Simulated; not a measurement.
# HgBr3: which structure is lowest, part 2 of 4

2 trial structures of HgBr3 are relaxed, then compared.

DFT PBE, scalar-relativistic, plane waves, PAW. The steps go on from the part before.

### 3 Full relaxation (candidate A)

The input, input.yaml:

```yaml
crystal:
  lattice:
    - [8.9451799474, 0.0, 0.0]
    - [-4.4725899737, 7.7467530759, 0.0]
    - [0.0, 0.0, 3.843141]
  atoms:
    - { symbol: Hg, position: [0.66666667, 0.33333333, 0.25] }
    - { symbol: Hg, position: [0.33333333, 0.66666667, 0.75] }
    - { symbol: Br, position: [0.393328, 0.196664, 0.75] }
    - { symbol: Br, position: [0.803336, 0.196664, 0.75] }
    - { symbol: Br, position: [0.803336, 0.606672, 0.75] }
    - { symbol: Br, position: [0.606672, 0.803336, 0.25] }
    - { symbol: Br, position: [0.196664, 0.803336, 0.25] }
    - { symbol: Br, position: [0.196664, 0.393328, 0.25] }
basis:
  ecutwfc: 420
kpoints:
  mp_grid: { grid: [6, 6, 10] }
hamiltonian:
  xc: pbe
scf:
  occupations: { method: gaussian, width: 0.1 }
output:
  forces: true
  stress: true
  eigenvalues: true
relax:
  adjacent_minimum: "off"
  f_tol: 0.01
  max_steps: 80
  cell: { stress_tol: 0.05 }
```

Run with:

```sh
dft run input.yaml --threads 1 --pin off --max-ram 2560MiB --backend cpu --events-out ev --progress --plain --runs-dir out
```

Output:

```text
Warning: RAYON_NUM_THREADS=1 ignored (pool sized by the plan → 1); use --threads N
Engine: dft, aarch64-unknown-linux-gnu
Pseudopotentials: kind: paw
Pseudopotential: Hg, paw, valence charge 20, recommended cutoff 420 eV (normal), Hg.paw
Pseudopotential: Br, paw, valence charge 7, recommended cutoff 420 eV (normal), Br.paw
Functional definition: PBE
  parameter kappa = 0.804
  parameter beta = 0.06672455060314922
  exchange = pbe_x(kappa = kappa, mu = beta*pi^2/3)
  correlation = pbe_c(beta = beta)
Crystal: 8 atoms, lattice volume = 266.315 Å³
Basis set: ecut = 420 eV, 5239 PW (Γ), exchange–correlation on 120×120×54 points (8 copies of the dense FFT grid, shifted against one another)
Bands: 50, of which v1, the nominal top of the filled ones, is band 41 counted from 1 (40 counted from 0)
Symmetry: 24 space group operations
Space group: P63/mmc (ITA 194), of the structure as read, at distance tolerance 6.4e-5 Å
k-points: 42 of 360
Non-local potential: Hg, projectors of the file, l = 0: 3, l = 1: 2, l = 2: 2, l = 3: 1
Non-local potential: Br, projectors of the file, l = 0: 2, l = 1: 2, l = 2: 2
PAW form: soft (Blöchl's): semilocal exchange-correlation on the pseudo side does not see the compensation charge
PAW one-centre angular grid: Hg, 590 points (default); XC on 64 Gauss nodes
PAW one-centre angular grid: Br, 110 points (default); XC on 64 Gauss nodes
Initial density: superposition of atomic densities (neutral atoms: chi_scale 0, normalization atom), corrected by the library's trained network
Initial wavefunctions: pseudopotential atomic-orbital guess
Functional: x = pbe(κ = 0.804, μ = 0.2195149727645171), c = pbe(β = 0.06672455060314922)
SCF iter   1: F=—  HF=-44326.586433 eV  |F-HF|=—  |Δ(HF+E_count)|=         —  Δρ=4.64e-3  dr2=9.69e-2  ethr=1.77e-3  ⟨swp⟩=9.4  Hψ=9653  notcnv=0  defer=31
preconditioner: auto → LDOS  [metal: Δε(μ)=0.011 eV  Ē_g=10.032 eV  σ=0.100 eV  W_gap=0.06  n_scr=56 (ndim 8)  ℏωp=18.5 eV  f_vac=0.125  D(μ)=12.12/eV (n_scr^D=104)  β→1.0]
SCF iter   2: F=—  HF=-44326.586040 eV  |F-HF|=—  |Δ(HF+E_count)|=   3.93e-4  Δρ=3.56e-3  dr2=4.89e-2  ethr=1.18e-4  ⟨swp⟩=2.4  Hψ=4150  notcnv=0  defer=62
SCF iter   3: F=—  HF=-44326.577041 eV  |F-HF|=—  |Δ(HF+E_count)|=   9.00e-3  Δρ=5.52e-4  dr2=1.30e-3  ethr=5.97e-5  ⟨swp⟩=2.4  Hψ=3208  notcnv=0  defer=62
SCF iter   4: F=—  HF=-44326.576953 eV  |F-HF|=—  |Δ(HF+E_count)|=   8.85e-5  Δρ=2.31e-4  dr2=2.26e-4  ethr=1.58e-6  ⟨swp⟩=2.0  Hψ=3269  notcnv=0  defer=62
SCF iter   5: F=—  HF=-44326.576962 eV  |F-HF|=—  |Δ(HF+E_count)|=   9.14e-6  Δρ=7.28e-5  dr2=1.76e-5  ethr=2.76e-7  ⟨swp⟩=2.0  Hψ=2750  notcnv=0  defer=62
SCF iter   6: F=—  HF=-44326.577221 eV  |F-HF|=—  |Δ(HF+E_count)|=   2.59e-4  Δρ=1.83e-5  dr2=1.79e-6  ethr=2.15e-8  ⟨swp⟩=2.0  Hψ=3272  notcnv=0  defer=58
SCF iter   7: F=—  HF=-44326.577220 eV  |F-HF|=—  |Δ(HF+E_count)|=   3.96e-7  Δρ=4.72e-6  dr2=1.46e-7  ethr=2.18e-9  ⟨swp⟩=2.4  Hψ=3275  notcnv=0  defer=56
SCF iter   8: F=-44326.577220 eV  HF=-44326.577220 eV  |F-HF|=2.52e-9  |Δ(HF+E_count)|=   2.10e-8  Δρ=1.20e-6  dr2=5.62e-9  ethr=1.22e-10  ⟨swp⟩=12.4  Hψ=9342  notcnv=0
SCF 1 converged in 8 iterations: F = -44326.577220 eV  dr2 = 5.62e-9
relax step   1: F+E_penalty+E_count = -44326.57722028 eV  Δ(F+E_penalty+E_count) = +0.000e0 eV  max|allowed force component| = 6.640e-2 eV/Å  Δτ_max = 0.0000 Å  P = -0.141 GPa  Ω = 266.315 Å³  (8 SCF iters, dr2 threshold 1.00e-7 eV, accepted)
Crystal: 8 atoms, lattice volume = 267.368 Å³
Initial density: handed on by an earlier stage of this run
Initial wavefunctions: those handed on with the density
iter 1 solved again at ethr=3.59e-6 eV; its pass at ethr=3.10e-3 eV (dr2=2.94e-3 eV) is discarded
SCF iter   1: F=—  HF=-44326.580941 eV  |F-HF|=—  |Δ(HF+E_count)|=         —  Δρ=6.77e-4  dr2=2.58e-3  ethr=3.59e-6  ⟨swp⟩=2.5  Hψ=10111  notcnv=0
preconditioner: auto → LDOS  [metal: Δε(μ)=0.010 eV  Ē_g=10.072 eV  σ=0.100 eV  W_gap=0.06  n_scr=56 (ndim 8)  ℏωp=18.4 eV  f_vac=0.125  D(μ)=13.87/eV (n_scr^D=128)  β→1.0]
SCF iter   2: F=—  HF=-44326.580478 eV  |F-HF|=—  |Δ(HF+E_count)|=   4.63e-4  Δρ=4.50e-4  dr2=6.46e-4  ethr=3.14e-6  ⟨swp⟩=2.1  Hψ=3103  notcnv=0
SCF iter   3: F=—  HF=-44326.580337 eV  |F-HF|=—  |Δ(HF+E_count)|=   1.41e-4  Δρ=1.25e-4  dr2=1.22e-4  ethr=7.87e-7  ⟨swp⟩=2.1  Hψ=3370  notcnv=0
SCF iter   4: F=—  HF=-44326.580588 eV  |F-HF|=—  |Δ(HF+E_count)|=   2.51e-4  Δρ=7.53e-5  dr2=1.83e-5  ethr=1.48e-7  ⟨swp⟩=2.0  Hψ=2728  notcnv=0
SCF iter   5: F=—  HF=-44326.580583 eV  |F-HF|=—  |Δ(HF+E_count)|=   4.90e-6  Δρ=1.35e-5  dr2=8.47e-7  ethr=2.23e-8  ⟨swp⟩=2.9  Hψ=4113  notcnv=0
SCF iter   6: F=-44326.580583 eV  HF=-44326.580583 eV  |F-HF|=5.31e-10  |Δ(HF+E_count)|=   1.61e-7  Δρ=2.57e-6  dr2=2.19e-8  ethr=3.36e-10  ⟨swp⟩=7.6  Hψ=9454  notcnv=0
SCF 2 converged in 6 iterations: F = -44326.580583 eV  dr2 = 2.19e-8
relax step   2: F+E_penalty+E_count = -44326.58058304 eV  Δ(F+E_penalty+E_count) = -3.363e-3 eV  max|allowed force component| = 3.523e-3 eV/Å  Δτ_max = 0.0183 Å  P = +0.053 GPa  Ω = 267.368 Å³  energy of the carried Pulay correction = -1.140e-4 eV  (6 SCF iters, dr2 threshold 2.76e-7 eV, accepted)
Crystal: 8 atoms, lattice volume = 268.413 Å³
Basis set: ecut = 420 eV, 5281 PW (Γ), exchange–correlation on 120×120×54 points (8 copies of the dense FFT grid, shifted against one another)
iter 1 solved again at ethr=8.91e-7 eV; its pass at ethr=3.10e-3 eV (dr2=7.31e-4 eV) is discarded
SCF iter   1: F=—  HF=-44326.580995 eV  |F-HF|=—  |Δ(HF+E_count)|=         —  Δρ=2.72e-4  dr2=3.02e-4  ethr=8.91e-7  ⟨swp⟩=3.0  Hψ=10386  notcnv=0
preconditioner: auto → LDOS  [metal: Δε(μ)=0.008 eV  Ē_g=10.073 eV  σ=0.100 eV  W_gap=0.05  n_scr=56 (ndim 8)  ℏωp=18.4 eV  f_vac=0.127  D(μ)=13.99/eV (n_scr^D=128)  β→1.0]
SCF iter   2: F=—  HF=-44326.580948 eV  |F-HF|=—  |Δ(HF+E_count)|=   4.76e-5  Δρ=1.54e-4  dr2=5.94e-5  ethr=3.68e-7  ⟨swp⟩=2.0  Hψ=2802  notcnv=0
SCF iter   3: F=—  HF=-44326.580939 eV  |F-HF|=—  |Δ(HF+E_count)|=   8.12e-6  Δρ=4.79e-5  dr2=1.65e-5  ethr=7.24e-8  ⟨swp⟩=2.0  Hψ=3276  notcnv=0
SCF iter   4: F=—  HF=-44326.581210 eV  |F-HF|=—  |Δ(HF+E_count)|=   2.71e-4  Δρ=3.44e-5  dr2=3.60e-6  ethr=2.01e-8  ⟨swp⟩=2.0  Hψ=2762  notcnv=0
SCF iter   5: F=—  HF=-44326.581209 eV  |F-HF|=—  |Δ(HF+E_count)|=   1.07e-6  Δρ=5.71e-6  dr2=1.51e-7  ethr=4.39e-9  ⟨swp⟩=3.0  Hψ=4250  notcnv=0
SCF iter   6: F=-44326.581209 eV  HF=-44326.581209 eV  |F-HF|=1.10e-9  |Δ(HF+E_count)|=   3.64e-8  Δρ=1.10e-6  dr2=3.87e-9  ethr=3.02e-11  ⟨swp⟩=6.5  Hψ=9206  notcnv=0
SCF 3 converged in 6 iterations: F = -44326.581209 eV  dr2 = 3.87e-9
relax step   3: F+E_penalty+E_count = -44326.58120926 eV  Δ(F+E_penalty+E_count) = -6.262e-4 eV  max|allowed force component| = 3.989e-3 eV/Å  Δτ_max = 0.0039 Å  P = +0.041 GPa  Ω = 268.413 Å³  energy of the carried Pulay correction = -2.265e-4 eV  (6 SCF iters, dr2 threshold 2.48e-8 eV, accepted)
Crystal: 8 atoms, lattice volume = 270.078 Å³
Basis set: ecut = 420 eV, 5305 PW (Γ), exchange–correlation on 120×120×54 points (8 copies of the dense FFT grid, shifted against one another)
iter 1 solved again at ethr=1.99e-6 eV; its pass at ethr=3.10e-3 eV (dr2=1.63e-3 eV) is discarded
SCF iter   1: F=—  HF=-44326.581377 eV  |F-HF|=—  |Δ(HF+E_count)|=         —  Δρ=4.00e-4  dr2=6.61e-4  ethr=1.99e-6  ⟨swp⟩=3.0  Hψ=10570  notcnv=0
preconditioner: auto → LDOS  [metal: Δε(μ)=0.007 eV  Ē_g=10.048 eV  σ=0.100 eV  W_gap=0.04  n_scr=56 (ndim 8)  ℏωp=18.4 eV  f_vac=0.131  D(μ)=14.25/eV (n_scr^D=128)  β→1.0]
SCF iter   2: F=—  HF=-44326.581259 eV  |F-HF|=—  |Δ(HF+E_count)|=   1.18e-4  Δρ=2.31e-4  dr2=1.33e-4  ethr=8.07e-7  ⟨swp⟩=2.0  Hψ=2812  notcnv=0
SCF iter   3: F=—  HF=-44326.581223 eV  |F-HF|=—  |Δ(HF+E_count)|=   3.58e-5  Δρ=7.26e-5  dr2=3.78e-5  ethr=1.62e-7  ⟨swp⟩=2.1  Hψ=3281  notcnv=0
SCF iter   4: F=—  HF=-44326.581224 eV  |F-HF|=—  |Δ(HF+E_count)|=   5.89e-7  Δρ=5.19e-5  dr2=8.38e-6  ethr=4.61e-8  ⟨swp⟩=2.0  Hψ=2759  notcnv=0
SCF iter   5: F=—  HF=-44326.581485 eV  |F-HF|=—  |Δ(HF+E_count)|=   2.62e-4  Δρ=8.63e-6  dr2=3.62e-7  ethr=1.02e-8  ⟨swp⟩=3.0  Hψ=4256  notcnv=0
SCF iter   6: F=-44326.581485 eV  HF=-44326.581485 eV  |F-HF|=2.64e-9  |Δ(HF+E_count)|=   8.81e-8  Δρ=1.69e-6  dr2=9.55e-9  ethr=1.39e-11  ⟨swp⟩=5.6  Hψ=10686  notcnv=0
SCF 4 converged in 6 iterations: F = -44326.581485 eV  dr2 = 9.55e-9
relax step   4: F+E_penalty+E_count = -44326.58148525 eV  Δ(F+E_penalty+E_count) = -2.760e-4 eV  max|allowed force component| = 7.289e-5 eV/Å  Δτ_max = 0.0052 Å  P = +0.003 GPa  Ω = 270.078 Å³  energy of the carried Pulay correction = -4.051e-4 eV  (6 SCF iters, dr2 threshold 1.14e-8 eV, accepted)
Basis set: ecut = 420 eV, 5305 PW (Γ), exchange–correlation on 128×128×54 points (8 copies of the dense FFT grid, shifted against one another)
Initial wavefunctions: pseudopotential atomic-orbital guess (no wavefunctions were taken with the density)
iter 1 solved again at ethr=6.70e-6 eV; its pass at ethr=3.10e-3 eV (dr2=5.50e-3 eV) is discarded
SCF iter   1: F=—  HF=-44326.579644 eV  |F-HF|=—  |Δ(HF+E_count)|=         —  Δρ=1.18e-4  dr2=1.09e-6  ethr=6.70e-6  ⟨swp⟩=3.0  Hψ=14923  notcnv=0
eigensolver tolerance schedule: the retry pair's looser diagonalisation over-reported the residual by 5059.42 of it (diagonalisation noise at an unbounded share of the residual, at the tolerance the schedule requests for it); recorded, not acted on — ethr = c·dr2/N_el stays at c = 1.0e-1
preconditioner: auto → LDOS  [metal: Δε(μ)=0.008 eV  Ē_g=10.049 eV  σ=0.100 eV  W_gap=0.04  n_scr=56 (ndim 8)  ℏωp=18.4 eV  f_vac=0.131  D(μ)=14.20/eV (n_scr^D=128)  β→1.0]
SCF iter   2: F=—  HF=-44326.581877 eV  |F-HF|=—  |Δ(HF+E_count)|=   2.23e-3  Δρ=9.07e-6  dr2=1.99e-7  ethr=1.32e-9  ⟨swp⟩=3.8  Hψ=5738  notcnv=0
SCF iter   3: F=—  HF=-44326.581877 eV  |F-HF|=—  |Δ(HF+E_count)|=   3.19e-7  Δρ=2.39e-6  dr2=1.65e-8  ethr=2.43e-10  ⟨swp⟩=2.1  Hψ=3411  notcnv=0
SCF iter   4: F=—  HF=-44326.581877 eV  |F-HF|=—  |Δ(HF+E_count)|=   4.20e-7  Δρ=9.90e-7  dr2=2.81e-9  ethr=2.01e-11  ⟨swp⟩=2.3  Hψ=3695  notcnv=0
SCF iter   5: F=—  HF=-44326.581877 eV  |F-HF|=—  |Δ(HF+E_count)|=  7.42e-10  Δρ=2.47e-7  dr2=2.25e-10  ethr=3.43e-12  ⟨swp⟩=2.0  Hψ=3361  notcnv=0
SCF iter   6: F=-44326.581877 eV  HF=-44326.581877 eV  |F-HF|=0.00e0  |Δ(HF+E_count)|=  4.37e-11  Δρ=7.77e-8  dr2=2.88e-11  ethr=1.00e-12  ⟨swp⟩=7.4  Hψ=9146  notcnv=0
SCF 5 converged in 6 iterations: F = -44326.581877 eV  dr2 = 2.88e-11
relax step   5: F+E_penalty+E_count = -44326.58187746 eV  Δ(F+E_penalty+E_count) = -3.922e-4 eV  max|allowed force component| = 8.022e-5 eV/Å  Δτ_max = 0.0000 Å  P = +0.002 GPa  Ω = 270.078 Å³  stress off target by 2.38e-3 GPa  SCF on the basis re-selected at this cell (its energy is not comparable with the rows above)  (6 SCF iters)
basis re-selected at this cell: Δ(F+E_penalty+E_count) = -3.922e-4 eV, ΔP = -0.001 GPa vs the last step (what re-selecting the basis moved, of the pressure what is left beyond the Pulay correction that the steps carried, after the strain that the cell walked since its last selection, with what the two solves' SCF thresholds leave and, on support functions, any second-order correction that the steps lacked; it is no measure of the basis error at this ecutwfc). The dense FFT grid was sized anew with the basis: this SCF ran on 64×64×27 points, the steps before it on 60×60×27, so part of this shift can come from that change (see relax.cell in the input reference). This SCF's stress stands 2.38e-3 GPa from its target on what of the cell is left free (relax.cell.stress_tol is 5.00e-2 GPa) and its largest allowed force component is 8.02e-5 eV/Å (relax.f_tol is 1.00e-2 eV/Å): within both
SCF converged after 6 iterations
Free energy (F): -44326.581877 eV
Harris-Foulkes:  -44326.581877 eV  (|F-HF|=0.00e0)
Internal energy: -44326.510875 eV  (E = F + TS)
E sigma→0 (E₀):  -44326.546376 eV
Entropy (-TS):   -0.071002 eV (-8.875 meV/atom)
Fermi energy:    2.821214 eV
--- Per-component energies (eV) ---
  E_band       = -1287.080453
  E_kinetic    = 1993.986663
  E_local      = -10869.909625  (includes V_loc(G=0)·N_el)
  E_nonlocal   = 570.159096
  E_hartree    = 4550.573241
  E_xc         = -2015.888173
  E_vxc        = -1130.623464  (∫ρ·V_xc dr)
  E_paw        = -33370.124789  (= ΣΔE_a)
  E_vpaw       = -951.842082  (= ΣTr[D̂ρ^β])
  E_aug_tail   = 0.001948  (compensation charges beyond the density's cutoff)
  E_ewald      = -5185.309236
  E_smearing   = -0.071002  (= −TS)
  E_closure    = 0.000000  (closes the sum)
  Σ components = -44326.581877   (vs F -44326.581877, Δ=0.00e0)
--- Forces (eV/Å), atoms counted from 1 ---
  atom   1  Hg    -0.00000000     0.00000000     0.00000000
  atom   2  Hg    -0.00000000    -0.00000000    -0.00000000
  atom   3  Br     0.00006947     0.00004011    -0.00000000
  atom   4  Br    -0.00006947     0.00004011     0.00000000
  atom   5  Br     0.00000000    -0.00008022     0.00000000
  atom   6  Br    -0.00006947    -0.00004011     0.00000000
  atom   7  Br     0.00006947    -0.00004011    -0.00000000
  atom   8  Br    -0.00000000     0.00008022     0.00000000
  max |Σ_I F_I| component: 3.60e-18 eV/Å
--- Stress (GPa, compression-positive) ---
        0.002379       0.000000       0.000000
        0.000000       0.002379      -0.000000
        0.000000      -0.000000       0.000115
  P = ⅓ Tr σ = 0.0016 GPa (0.016 kbar)
--- Band table (eV; the first three rows and the last of 42) ---
  k-point 0: bands = ["-110.5295", "-110.5295", "-59.0203", "-59.0203", "-59.0071", "-59.0071", "-59.0071", "-59.0071", "-11.2134", "-10.7798", "-10.7572", "-10.7572", "-10.5452", "-10.5452", "-3.0673", "-2.9430", "-2.6859", "-2.6859", "-2.6853", "-2.6853", "-2.5155", "-2.5155", "-2.4444", "-2.4444", "-1.1712", "-0.7311", "0.7811", "0.7811", "0.7828", "0.7828", "1.0676", "1.4989", "1.8511", "1.8511", "2.1026", "2.4973", "2.4973", "2.7272", "2.7272", "2.8261", "2.8261", "3.1393", "4.6287", "5.6823", "9.0495", "9.0495", "9.6202", "9.7466", "9.7466", "10.4807"]
  k-point 1: bands = ["-110.5295", "-110.5295", "-59.0205", "-59.0205", "-59.0071", "-59.0071", "-59.0071", "-59.0071", "-11.1783", "-10.7613", "-10.7391", "-10.7391", "-10.5367", "-10.5367", "-2.9960", "-2.8839", "-2.7208", "-2.7208", "-2.7103", "-2.7103", "-2.4954", "-2.4954", "-2.4376", "-2.4376", "-1.1617", "-0.8311", "0.7244", "0.7244", "0.8906", "0.8906", "1.1221", "1.4084", "1.6725", "1.8719", "1.8719", "2.4605", "2.4605", "2.4787", "2.4787", "2.7931", "2.7931", "3.1018", "5.0048", "5.6085", "9.3838", "9.3838", "9.6777", "9.8053", "9.8053", "10.0984"]
  k-point 2: bands = ["-110.5295", "-110.5295", "-59.0208", "-59.0208", "-59.0071", "-59.0071", "-59.0071", "-59.0071", "-11.0810", "-10.7154", "-10.6896", "-10.6896", "-10.5156", "-10.5156", "-2.8043", "-2.7860", "-2.7860", "-2.7474", "-2.7474", "-2.7237", "-2.4737", "-2.4737", "-2.4386", "-2.4386", "-1.1342", "-1.0878", "0.5604", "0.5604", "0.8793", "1.1800", "1.1800", "1.2033", "1.2809", "1.8936", "1.8936", "1.8955", "1.8955", "2.4632", "2.4632", "2.7160", "2.7160", "2.9861", "5.3260", "5.5668", "9.2121", "9.7193", "9.7193", "10.0547", "10.0547", "10.1440"]
  k-point 41: bands = ["-110.5295", "-110.5295", "-59.0218", "-59.0218", "-59.0070", "-59.0070", "-59.0070", "-59.0070", "-10.6958", "-10.6958", "-10.5117", "-10.5117", "-10.5076", "-10.5076", "-2.7346", "-2.7346", "-2.7135", "-2.7135", "-2.6172", "-2.6172", "-2.5986", "-2.5986", "-2.3567", "-2.3567", "-1.3575", "-1.3575", "0.0986", "0.0986", "0.6023", "0.6023", "0.6311", "0.6311", "1.6267", "1.6267", "1.7354", "1.7354", "2.4586", "2.4586", "2.5014", "2.5014", "2.5767", "2.5767", "4.9610", "4.9610", "9.1898", "9.1898", "9.6002", "9.6002", "10.3022", "10.3022"]
--- Relaxed structure (4 steps of the walk, 4 accepted, 1 SCFs on fresh bases) ---
  F+E_penalty+E_count = -44326.58187746 eV   max|allowed force component| = 8.022e-5 eV/Å   (the final SCF, on the basis selected at the relaxed cell)
  cell:  # Å, volume = 270.0784 Å³
    - [9.025100807572846, 4.2843457560507354e-33, 0.0]
    - [-4.512550403786423, 7.815966571073537, 0.0]
    - [0.0, 0.0, 3.828733589138755]
  atoms:
    - { symbol: Hg, position: [0.6666666666666665, 0.33333333333333326, 0.25] }
    - { symbol: Hg, position: [0.33333333333333326, 0.6666666666666665, 0.75] }
    - { symbol: Br, position: [0.3968609645953962, 0.19843048229769816, 0.75] }
    - { symbol: Br, position: [0.801569517702302, 0.19843048229769816, 0.75] }
    - { symbol: Br, position: [0.8015695177023019, 0.6031390354046039, 0.75] }
    - { symbol: Br, position: [0.6031390354046037, 0.8015695177023019, 0.25] }
    - { symbol: Br, position: [0.1984304822976981, 0.8015695177023019, 0.25] }
    - { symbol: Br, position: [0.19843048229769816, 0.3968609645953963, 0.25] }
```

Wall time 2.3 min (1 thread of Arm Neoverse V2, shared host); peak memory 0.71 GiB.

The steps of the relaxation:

| step | E - E(step 1) (eV/cell) | largest force component (eV/Å) | pressure (GPa) | volume (Å³) |
| --- | --- | --- | --- | --- |
| 1 | 0.0000 | 0.0664 | -0.14 | 266.31 |
| 2 | -0.0034 | 0.0035 | 0.05 | 267.37 |
| 3 | -0.0040 | 0.0040 | 0.04 | 268.41 |
| 4 | -0.0043 | 0.0001 | 0.00 | 270.08 |
| 5 | -0.0047 | 0.0001 | 0.00 | 270.08 |

Step 1 is the start. Step 5 repeats the geometry before it on a plane-wave basis chosen anew for that cell, so its energy need not be comparable with the rows above.

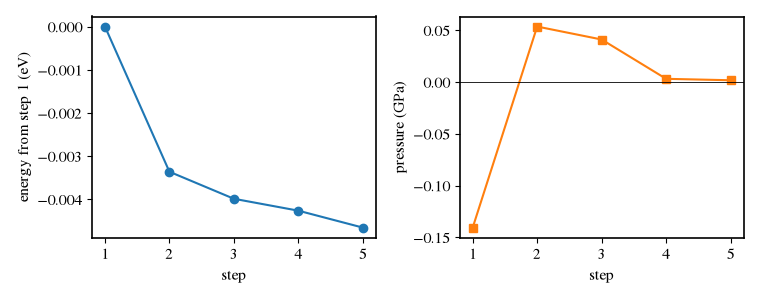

Energy and pressure along the relaxation.

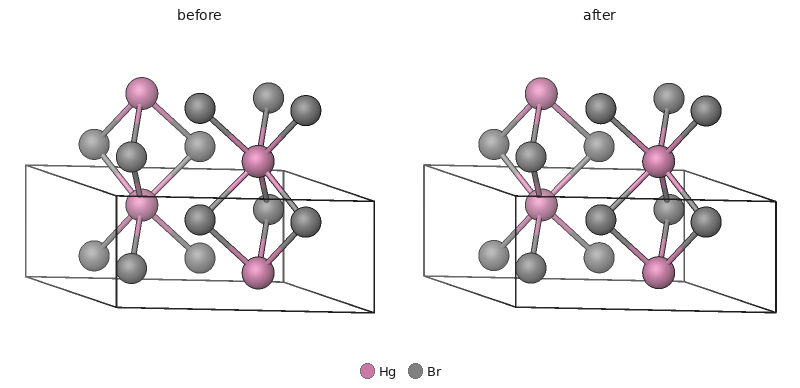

Before and after, at one scale. The change is too small to see at this scale.

|  | before | after | change |
| --- | --- | --- | --- |
| a (Å) | 8.945 | 9.025 | +0.9 % |
| b (Å) | 8.945 | 9.025 | +0.9 % |
| c (Å) | 3.843 | 3.829 | -0.4 % |
| volume (Å³/atom) | 33.29 | 33.76 | +1.4 % |
| shortest distance (Å) | 2.859 | 2.848 | -0.4 % |
| space group (0.01 Å) | P6_3/mmc | P6_3/mmc | same |

Forces and stress were held to the start's 24 operations: a distortion of lower symmetry was not tested.

### 4 Candidate B: Cu3Au (L1_2) type (Pm-3m, No. 221)

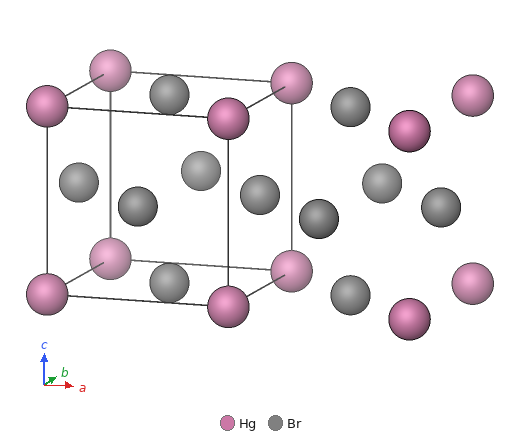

The start of candidate B, seen slightly off an axis (mercury pink, bromine grey); 2×1×1 cells, with atoms on the faces drawn twice.

```
Hg Br
1.0
     5.08873    0.00000    0.00000
     0.00000    5.08873    0.00000
     0.00000    0.00000    5.08873
Hg Br
1 3
Direct
  0.00000 0.00000 0.00000
  0.00000 0.50000 0.50000
  0.50000 0.00000 0.50000
  0.50000 0.50000 0.00000
```

[end of part 2 of 4]
